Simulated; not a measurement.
## HfC (Fm-3m): in-plane stress against strain, fitted and tested on a withheld row

The database entry behind the starting cell differs from later determinations by our own check (about 0.2 % long), so it need not match the best structure at ambient conditions.

System: HfC (Fm-3m), 1 C and 1 Hf in the cell. From the study “HfC (Fm-3m) under biaxial strain in the (111) plane”.

Method: DFT LDA, scalar-relativistic, plane waves, PAW; PAW set soft_1. Settings shared by all rows: cutoff 420 eV. Spin-orbit coupling is left out, which can matter for the heavy elements here. The PAW files were made for PBE; the program adapts parts of them to the functional of the run, but their partial waves stay those of PBE, an approximation that was not tested in this session. Only the zone centre was solved, so an instability at another wavevector cannot show here.

Stress is positive in compression; energies are extrapolated to zero smearing, and E0 is that at rest; the edges not held and the atoms are relaxed in each cell; all runs use 16×16×16 k points and Methfessel-Paxton smearing of 0.2 eV.

Computed values, one withheld:

| strain (%) | in-plane stress (GPa) |
| --- | --- |
| -4 | 25.75 |
| -3 | 18.63 |
| -2 | 11.96 |
| -1 | 5.76 |
| 0 | 0.01 |
| 1 | -5.34 |
| 2 | -10.34 |
| 3 | -15.04 |
| 4 | ? |

**Question.** What in-plane stress should the row at strain = 4 % hold? Fit a suitable law to the other rows.

**Law.** Hooke's law makes the stress proportional to the strain at first, and higher-order elasticity bends the line, so a cubic is fitted; stress is positive in compression. In symbols, σ = c0 + c1 x + c2 x² + c3 x³, x in %, with in-plane stress in GPa.

**Fit.** Least squares on 8 rows gives c0 = 0.017013, c1 = -5.5542, c2 = 0.19683 and c3 = -0.0058838.

| strain (%) | computed | fit | computed − fit |
| --- | --- | --- | --- |
| -4 | 25.75 | 25.760 | -0.010 |
| -3 | 18.63 | 18.610 | 0.020 |
| -2 | 11.96 | 11.960 | 0.000 |
| -1 | 5.76 | 5.774 | -0.014 |
| 0 | 0.01 | 0.017 | -0.007 |
| 1 | -5.34 | -5.346 | 0.006 |
| 2 | -10.34 | -10.351 | 0.011 |
| 3 | -15.04 | -15.033 | -0.007 |

The slope at zero strain gives a biaxial modulus of −100 c1 = 555 GPa in the (111) plane.

**Prediction.** At strain = 4 % the law predicts -19.427 GPa. The computed value is -19.46 GPa, 0.033 below the prediction (0.2 % of it). The row lies beyond the fitted rows, so this is an extrapolation. The miss is 3 times the rms residual of the fit, 0.011.

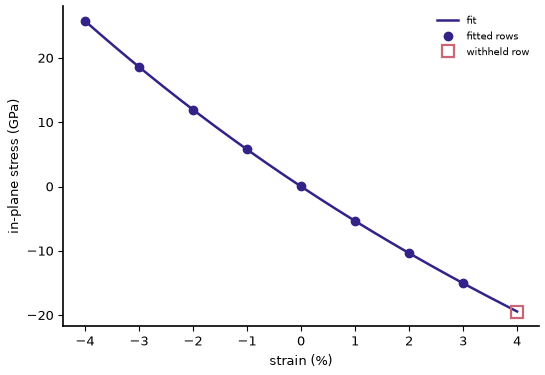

The rows, the fitted law and the withheld row.

Measured cost of this study's runs, whether or not they are used above (LDA, HfC, 2 atoms, cutoff 420 eV), all on 4 threads of Arm Neoverse V1, shared host:

| run | k-mesh | runs | wall time |
| --- | --- | --- | --- |
| cell relaxation | 8×8×8 | 1 | 2.1 s |
| cell relaxation | 16×16×16 | 10 | 3.2 to 25 s each |
| DFPT phonons | 16×16×16 | 9 | 16 to 46 s each |

[Hosts, paths, dates, database ids (printed as entryN), source tags and the programs' standing remarks are cut or masked in the printed files.]
